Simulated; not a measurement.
# How many bands does the GW gap of TlBr (Pm-3m) need?

Wanted: a G0W0 gap for TlBr (Pm-3m) that is converged in bands and cutoff, or an estimate of the limit.

Program: an electronic-structure code. Level of theory: G0W0 on PBE, plane waves, PAW; PAW set soft_1. Results are calculated unless marked as measured.

**1. Set-up**

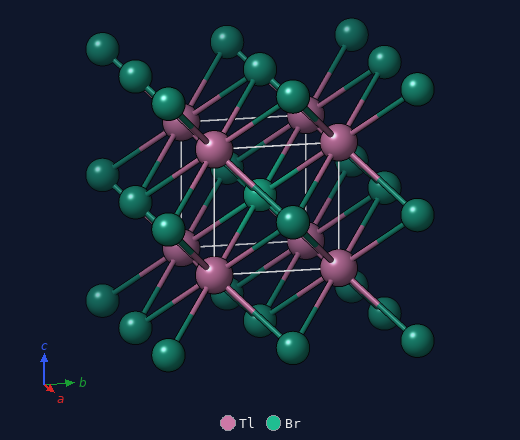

The cell as given, slightly off an axis (thallium pink, bromine teal). Some periodic images of atoms are drawn too.

Coordinates:

```cif
data_structure
_symmetry_space_group_name_H-M 'Pm-3m'
_symmetry_Int_Tables_number 221
_cell_length_a 3.9800
_cell_length_b 3.9800
_cell_length_c 3.9800
_cell_angle_alpha 90.000
_cell_angle_beta 90.000
_cell_angle_gamma 90.000
_cell_volume 63.04
loop_
_atom_site_label
_atom_site_type_symbol
_atom_site_symmetry_multiplicity
_atom_site_Wyckoff_symbol
_atom_site_fract_x
_atom_site_fract_y
_atom_site_fract_z
_atom_site_occupancy
Tl1 Tl 1 a 0.00000 0.00000 0.00000 1
Br1 Br 1 b 0.50000 0.50000 0.50000 1
```

The cell and positions come from the Crystallography Open Database and are kept as given unless a step says otherwise. Spin-orbit coupling is left out unless a step names it.

**2. 66 empty bands, screening to 60 eV**

G0W0 replaces the xc potential by the self-energy, built once from these orbitals. Only a window of levels is corrected, while the sums run over the empty bands that the input names. This step takes PAW set soft_1 files.

File input.yaml:

```yaml
crystal:
  lattice:
    - [3.98, 0.0, 0.0]
    - [0.0, 3.98, 0.0]
    - [0.0, 0.0, 3.98]
  atoms:
    - { symbol: Tl, position: [0.0, 0.0, 0.0] }
    - { symbol: Br, position: [0.5, 0.5, 0.5] }
kpoints:
  mp_grid: { grid: [4, 4, 4] }
hamiltonian:
  xc: pbe
  pseudopotentials: { kind: paw, paw: { folder: soft_1 } }
scf:
  occupations: { method: fixed }
gw:
  n_empty_bands: 66
  ecut_chi: 60
  qp_bands: [v2, c2]
  qp_kpoints: band_edges
  screening: { model: contour_deformation }
```

On the command line:

```console
> dft run input.yaml --threads 24 --pin off --max-ram 82944MiB --backend cuda --events-out ev --progress --plain --runs-dir out --devices 1 --max-vram 78GiB
```

Numbers of over 12 decimals in the logs are rounded to 6 here.

The log of the run:

```text
GPUs: using 1 of 1 available (devices: 1).
Engine: dft, aarch64-unknown-linux-gnu
Pseudopotentials: kind: paw
Pseudopotential: Tl, paw, valence charge 13, recommended cutoff 420 eV (normal), soft_1/Tl.paw
Pseudopotential: Br, paw, valence charge 7, recommended cutoff 420 eV (normal), soft_1/Br.paw
Functional definition: PBE
  parameter kappa = 0.804
  parameter beta = 0.066725
  exchange = pbe_x(kappa = kappa, mu = beta*pi^2/3)
  correlation = pbe_c(beta = beta)
device memory: the entry about to start is reckoned to put 0.5 GiB on a device that reports 176.8 GiB free (of which the cap on the GPU budget leaves the run 78.0 GiB)
GPU FFT provider: cuFFT
GPU libraries: cuBLAS 13.8.1, cuFFT 12.4.0, cuSOLVER 12.3.2
GPU matrix products: emulated (plane waves: as basis.precision tells), large ones in fixed point in workspaces of 1.00 GiB
Crystal: 2 atoms, lattice volume = 63.045 Å³
Basis set: ecut = 420 eV, 1237 PW (Γ)
Bands: 14, of which v1, the nominal top of the filled ones, is band 10 counted from 1 (9 counted from 0)
Symmetry: 48 space group operations
Space group: Pm-3m (ITA 221), of the structure as read, at distance tolerance 4.0e-5 Å
k-points: 10 of 64
Non-local potential: Tl, projectors of the file, l = 0: 2, l = 1: 2, l = 2: 2, l = 3: 1
Non-local potential: Br, projectors of the file, l = 0: 2, l = 1: 2, l = 2: 2
PAW form: soft (Blöchl's): semilocal exchange-correlation on the pseudo side does not see the compensation charge
PAW one-centre angular grid: Tl, 590 points (default); XC on 64 Gauss nodes
PAW one-centre angular grid: Br, 110 points (default); XC on 64 Gauss nodes
Initial density: superposition of atomic densities (chi_scale 0.1, normalization cell, long waves kept (reshape's long-wave potential 0.00 eV rms))
Initial wavefunctions: pseudopotential atomic-orbital guess
GPU buffer pool allocated for 19683 grid points (all kernels)
GPU transforms: local potential and band sums: pruned to the plane-wave sphere, on 27×27×27
Functional: x = pbe(κ = 0.804, μ = 0.219515), c = pbe(β = 0.066725)
SCF iter   1: F=—  HF=-14231.555894 eV  |F-HF|=—  |Δ(HF+E_count)|=         —  Δρ=2.98e-2  dr2=1.04e0  ethr=3.10e-3  ⟨swp⟩=4.0  Hψ=651  notcnv=0  defer=10
preconditioner: auto → Resta (q_TF=auto, 2.253 Å⁻¹)  ε∞=3.4  [insulator: Δε(μ)=1.374 eV  Ē_g=13.554 eV  n_scr=18 (ndim 8)  ℏωp=20.9 eV  f_vac=0.000  ε∞_Penn≈3.4]
SCF iter   2: F=—  HF=-14231.200720 eV  |F-HF|=—  |Δ(HF+E_count)|=   3.55e-1  Δρ=9.32e-3  dr2=9.52e-2  ethr=3.10e-3  ⟨swp⟩=3.0  Hψ=329  notcnv=0  defer=17
SCF iter   3: F=—  HF=-14231.168763 eV  |F-HF|=—  |Δ(HF+E_count)|=   3.20e-2  Δρ=3.39e-3  dr2=7.16e-3  ethr=4.76e-4  ⟨swp⟩=2.9  Hψ=314  notcnv=0  defer=18
SCF iter   4: F=—  HF=-14231.167881 eV  |F-HF|=—  |Δ(HF+E_count)|=   8.82e-4  Δρ=4.27e-4  dr2=1.41e-4  ethr=3.58e-5  ⟨swp⟩=2.9  Hψ=253  notcnv=0  defer=17
SCF iter   5: F=—  HF=-14231.168003 eV  |F-HF|=—  |Δ(HF+E_count)|=   1.22e-4  Δρ=1.12e-4  dr2=5.16e-6  ethr=7.03e-7  ⟨swp⟩=2.0  Hψ=263  notcnv=0  defer=17
SCF iter   6: F=—  HF=-14231.168011 eV  |F-HF|=—  |Δ(HF+E_count)|=   8.32e-6  Δρ=2.13e-5  dr2=2.71e-7  ethr=2.58e-8  ⟨swp⟩=2.0  Hψ=229  notcnv=0  defer=2
SCF iter   7: F=-14231.168012 eV  HF=-14231.168012 eV  |F-HF|=8.70e-9  |Δ(HF+E_count)|=   5.17e-7  Δρ=3.69e-6  dr2=6.89e-9  ethr=5.00e-10  ⟨swp⟩=5.8  Hψ=643  notcnv=0
SCF 1 converged in 7 iterations: F = -14231.168012 eV  dr2 = 6.89e-9
  greatest PAW one-centre occupation: 0.967 electrons in one spin orbital (limit 2), on the Tl atom at site 0 (counted from 0), in its partial waves of l = 2
device memory: the entry about to start is reckoned to put 0.5 GiB on a device that reports 176.5 GiB free (of which the cap on the GPU budget leaves the run 78.0 GiB)
NSCF: frozen V_eff on 10 k-points, pencils in batches of 32, up to order 56
the band table was solved once the SCF had ended and its energy, with any forces and stress, was formed, with the checks that follow a solve (871 applications of the Hamiltonian). They found nothing against the state; the energy, forces and stress were not computed again (output.eigenvalues in the input reference)
device memory: the entry about to start is reckoned to put 4.8 GiB on a device that reports 176.5 GiB free (of which the cap on the GPU budget leaves the run 78.0 GiB)
NSCF: frozen V_eff on 10 k-points
G₀W₀ screening: q 1/10
[... further progress lines ...]
SCF converged after 7 iterations
Free energy (F): -14231.168012 eV
Harris-Foulkes:  -14231.168012 eV  (|F-HF|=8.70e-9)
Internal energy: -14231.168012 eV  (E = F + TS)
E sigma→0 (E₀):  -14231.168012 eV
Fermi energy:    5.256802 eV
--- Per-component energies (eV) ---
  E_band       = -39.532044
  E_kinetic    = 396.679607
  E_local      = -1134.856847  (includes V_loc(G=0)·N_el)
  E_nonlocal   = 367.485200
  E_hartree    = 403.369326
  E_xc         = -383.876266
  E_vxc        = -232.956517  (∫ρ·V_xc dr)
  E_paw        = -12497.018359  (= ΣΔE_a)
  E_vpaw       = -242.623873  (= ΣTr[D̂ρ^β])
  E_aug_tail   = -0.000044  (compensation charges beyond the density's cutoff)
  E_ewald      = -1382.950630
  E_smearing   = -0.000000  (= −TS)
  E_closure    = 0.000000  (closes the sum)
  Σ components = -14231.168012   (vs F -14231.168012, Δ=0.00e0)
--- Band table (eV; the first three rows and the last of 10) ---
  k-point 0: bands = [... 6 lower, 0.5985, 3.9569, 3.9569, 3.9569, 12.2652, 12.2652, 12.4815, 12.4815]
  k-point 1: bands = [... 6 lower, 0.1454, 4.1931, 4.1931, 4.3374, 9.3343, 11.7400, 11.7400, 12.6412]
  k-point 2: bands = [... 6 lower, -0.2869, 4.4580, 4.4580, 5.2568, 7.1120, 11.0190, 11.0190, 13.2640]
  k-point 9: bands = [... 6 lower, 2.4911, 3.3394, 3.3394, 3.3394, 7.3945, 7.3945, 7.3945, 18.0671]
--- G₀W₀: contour deformation, 6 samples at zero and on the imaginary axis and 1 off it, 64 q-points, 66 empty bands' worth ---
  eigenvalues of the whole cell's RPA ε∞ on this k-mesh (on a slab, of 1 + 4πα/V) = 6.5905, 6.5905, 6.5905; static W/v taken at q = 0 is 0.151734
  bands read: the sum over 76 bands ends inside a degenerate multiplet in 4 slots, whose members it reads at an even weight; the widest, k=9: bands 75 to 77 (counted from 1) at 2/3 each
  gw.qp_kpoints: band_edges: 4 of 10 stored k-points solved, in 1 pass; an edge of the gap read off the rows below is read off those points alone
    valence top: of the k-points left out ik 6 came nearest to being solved in a further pass, in band 10 (counted from 1, as in the quasiparticle table): it holds the edge there only if its correction is more favourable than any solved in that band by at least 0.575 eV; those differ by 0.225 eV
    conduction bottom: of the k-points left out ik 4 came nearest to being solved in a further pass, in band 11 (counted from 1, as in the quasiparticle table): it holds the edge there only if its correction is more favourable than any solved in that band by at least 1.529 eV; those differ by 0.302 eV
    ik  band        ε_KS         Σx   Σc(E_QP)       V_xc       Z   E_QP_lin       E_QP  E_QP is
     2     9      4.4580   -19.7109     3.0525   -16.1094  0.7382     3.9008     3.9090  root
     2    10      5.2568   -18.9958     1.8858   -16.6677  0.7654     4.8105     4.8146  root
     2    11      7.1120    -6.8242    -3.0792   -10.2417  0.8032     7.4522     7.4503  root
     2    12     11.0190    -6.5955    -3.8238   -11.0529  0.7747    11.6638    11.6525  root
     3     9      4.3413   -19.3973     3.0678   -15.7702  0.7363     3.7733     3.7821  root
     3    10      4.8888   -19.1583     2.3142   -16.3492  0.7555     4.3882     4.3939  root
     3    11      8.8762    -6.9018    -3.4356   -10.7996  0.7945     9.3427     9.3384  root
     3    12     10.6990    -8.4421    -3.7674   -12.8337  0.7622    11.3360    11.3231  root
     5     9      2.3279   -17.0061     3.4583   -12.8757  0.6980     1.6345     1.6559  root
     5    10      4.5420   -19.5856     3.0416   -16.0117  0.7378     4.0021     4.0098  root
     5    11     10.1259    -8.6348    -3.6267   -12.8899  0.7644    10.7647    10.7543  root
     5    12     10.1259    -8.6348    -3.6267   -12.8899  0.7644    10.7647    10.7543  root
     9     9      3.3394   -19.0122     3.3247   -15.0207  0.7208     2.6570     2.6726  root
     9    10      3.3394   -19.0122     3.3247   -15.0207  0.7208     2.6570     2.6726  root
     9    11      7.3945    -6.0888    -3.1316    -9.5470  0.8020     7.7231     7.7212  root
     9    12      7.3945    -6.0888    -3.1316    -9.5470  0.8020     7.7231     7.7212  root
```

Wall time 2.8 s (1 × NVIDIA GB200 (shared by 2 runs) with 24 threads of Arm Neoverse V2, shared host); peak memory 1.1 GiB.

Numbers from this step:

- bands summed: 76
- RPA ε∞ on this mesh (eigenvalues): 6.590, 6.590, 6.590
- plane waves in the screening matrix: 81
- q-points in the mesh: 64
- G0W0 gap on the mesh: 2.636 eV
- k of the valence top: 0, 0, -0.5
- k of the conduction bottom: 0, 0, -0.5
- starting gap on the mesh: 1.855 eV
- Z at the valence top: 0.7654
- Z at the conduction bottom: 0.8032
- least direct G0W0 gap on the computed points: 2.636 eV

The gap on the mesh goes from 1.86 eV to 2.64 eV, a correction of +0.78 eV. Between the two edge states, bare exchange in place of the xc potential would open the gap by 5.75 eV, and correlation takes back 4.96 eV.

**3. 188 empty bands, screening to 120 eV**

Another rung: the empty bands reach about as high as the screening cutoff, so the two stay in balance.

input.yaml: that of step 2 with these lines changed.

```diff
@@ -16,4 +16,4 @@
 gw:
-  n_empty_bands: 66
-  ecut_chi: 60
+  n_empty_bands: 188
+  ecut_chi: 120
   qp_bands: [v2, c2]
```

The log of the run:

```text
GPUs: using 1 of 1 available (devices: 1).
[...]
GPU FFT provider: cuFFT
GPU libraries: cuBLAS 13.8.1, cuFFT 12.4.0, cuSOLVER 12.3.2
[...]
Crystal: 2 atoms, lattice volume = 63.045 Å³
Basis set: ecut = 420 eV, 1237 PW (Γ)
Bands: 14, of which v1, the nominal top of the filled ones, is band 10 counted from 1 (9 counted from 0)
Symmetry: 48 space group operations
[...]
k-points: 10 of 64
[...]
GPU buffer pool allocated for 19683 grid points (all kernels)
[...]
SCF iter   1: F=—  HF=-14231.555894 eV  |F-HF|=—  |Δ(HF+E_count)|=         —  Δρ=2.98e-2  dr2=1.04e0  ethr=3.10e-3  ⟨swp⟩=4.0  Hψ=651  notcnv=0  defer=10
[...]
SCF iter   7: F=-14231.168012 eV  HF=-14231.168012 eV  |F-HF|=8.70e-9  |Δ(HF+E_count)|=   5.17e-7  Δρ=3.69e-6  dr2=6.89e-9  ethr=5.00e-10  ⟨swp⟩=5.8  Hψ=643  notcnv=0
SCF 1 converged in 7 iterations: F = -14231.168012 eV  dr2 = 6.89e-9
[...]
NSCF: frozen V_eff on 10 k-points, pencils in batches of 32, up to order 56
[...]
NSCF: frozen V_eff on 10 k-points
G₀W₀ screening: q 1/10
[... further progress lines ...]
SCF converged after 7 iterations
Free energy (F): -14231.168012 eV
[...]
Internal energy: -14231.168012 eV  (E = F + TS)
E sigma→0 (E₀):  -14231.168012 eV
Fermi energy:    5.256802 eV
[...]
--- Band table (eV; the first three rows and the last of 10) ---
  k-point 0: bands = [... 6 lower, 0.5985, 3.9569, 3.9569, 3.9569, 12.2652, 12.2652, 12.4815, 12.4815]
  k-point 1: bands = [... 6 lower, 0.1454, 4.1931, 4.1931, 4.3374, 9.3343, 11.7400, 11.7400, 12.6412]
  k-point 2: bands = [... 6 lower, -0.2869, 4.4580, 4.4580, 5.2568, 7.1120, 11.0190, 11.0190, 13.2640]
  k-point 9: bands = [... 6 lower, 2.4911, 3.3394, 3.3394, 3.3394, 7.3945, 7.3945, 7.3945, 18.0671]
[...]
2     9      4.4580   -19.7109     2.7400   -16.1094  0.7332     3.5743     3.5964  root
     2    10      5.2568   -18.9958     1.5173   -16.6677  0.7608     4.4307     4.4460  root
     2    11      7.1120    -6.8242    -3.2608   -10.2417  0.8021     7.2691     7.2687  root
     2    12     11.0190    -6.5955    -4.0628   -11.0529  0.7737    11.4174    11.4135  root
     3     9      4.3413   -19.3973     2.7642   -15.7702  0.7314     3.4556     3.4784  root
     3    10      4.8888   -19.1583     1.9709   -16.3492  0.7508     4.0325     4.0506  root
     3    11      8.8762    -6.9018    -3.6445   -10.7996  0.7934     9.1307     9.1296  root
     3    12     10.6990    -8.4421    -4.0436   -12.8337  0.7608    11.0510    11.0470  root
[...]
9     9      3.3394   -19.0122     3.0674   -15.0207  0.7163     2.3833     2.4153  root
     9    10      3.3394   -19.0122     3.0674   -15.0207  0.7163     2.3833     2.4153  root
     9    11      7.3945    -6.0888    -3.3143    -9.5470  0.8012     7.5389     7.5385  root
     9    12      7.3945    -6.0888    -3.3143    -9.5470  0.8012     7.5389     7.5385  root
```

Run time: 3.7 s. Hardware: 1 × NVIDIA GB200 (shared by 2 runs) with 24 threads; peak memory 1.2 GiB.

This step gave:

```
bands summed                                 : 198
RPA ε∞ on this mesh (eigenvalues)            : 6.580, 6.580, 6.580
plane waves in the screening matrix          : 179
q-points in the mesh                         : 64
G0W0 gap on the mesh                         : 2.823 eV
k of the valence top                         : 0, 0, -0.5
k of the conduction bottom                   : 0, 0, -0.5
starting gap on the mesh                     : 1.855 eV
Z at the valence top                         : 0.7608
Z at the conduction bottom                   : 0.8021
least direct G0W0 gap on the computed points : 2.823 eV
```

Against the run with 4×4×4 mesh, 66 empty bands, screening to 60 eV, PAW set soft_1 files, the gap moves by +0.19 eV.

**4. 404 empty bands, screening to 200 eV**

input.yaml: that of step 3 with these lines changed.

```diff
@@ -16,4 +16,4 @@
 gw:
-  n_empty_bands: 188
-  ecut_chi: 120
+  n_empty_bands: 404
+  ecut_chi: 200.0
   qp_bands: [v2, c2]
```

The log of the run:

```text
GPUs: using 1 of 1 available (devices: 1).
[...]
GPU FFT provider: cuFFT
GPU libraries: cuBLAS 13.8.1, cuFFT 12.4.0, cuSOLVER 12.3.2
[...]
Crystal: 2 atoms, lattice volume = 63.045 Å³
Basis set: ecut = 420 eV, 1237 PW (Γ)
Bands: 14, of which v1, the nominal top of the filled ones, is band 10 counted from 1 (9 counted from 0)
Symmetry: 48 space group operations
[...]
k-points: 10 of 64
[...]
3    12     10.6990    -8.4421    -4.1681   -12.8337  0.7589    10.9240    10.9225  root
[...]
9     9      3.3394   -19.0122     2.9324   -15.0207  0.7157     2.2357     2.2802  root
     9    10      3.3394   -19.0122     2.9324   -15.0207  0.7157     2.2357     2.2802  root
     9    11      7.3945    -6.0888    -3.3796    -9.5470  0.8012     7.4734     7.4732  root
     9    12      7.3945    -6.0888    -3.3796    -9.5470  0.8012     7.4734     7.4732  root
[key lines of the parts left out:]
SCF converged after 7 iterations
Free energy (F): -14231.168012 eV
Fermi energy:    5.256802 eV
```

The job ended after 4.3 s (1 × NVIDIA GB200 (shared by 2 runs) with 24 threads; peak memory 1.5 GiB).

Numbers from this step:

```yaml
bands_summed: 414
rpa_eps_infinity_on_this_mesh_eigenvalues: 6.578, 6.578, 6.578
plane_waves_in_the_screening_matrix: 437
g0w0_gap_on_the_mesh: 2.981 eV
k_of_the_valence_top: 0, 0, -0.5
k_of_the_conduction_bottom: 0, 0, -0.5
starting_gap_on_the_mesh: 1.855 eV
least_direct_g0w0_gap_on_the_computed_points: 2.981 eV
```

Against the run with 4×4×4 mesh, 188 empty bands, screening to 120 eV, PAW set soft_1 files, the gap moves by +0.16 eV.

(Part 1 of 2 ends here.)

[Paths, hosts, dates, memory and timing lines, banners, echoed tables and standing remarks are left out of the program output.]

[Logs are printed without paths, hosts, clocks, repeated set-up lines and the standing remarks that a program may print on its own settings, such as how far it seeks lower states.]

[Runs of the session that timed out or met a known fault of the program may be left out.]

[Cells called generated may have been cut or substituted from an entry of the Crystallography Open Database or the Materials Project.]

[Hosts, paths, dates, database ids (printed as entryN), source tags and the programs' standing remarks are cut or masked in the printed files.]
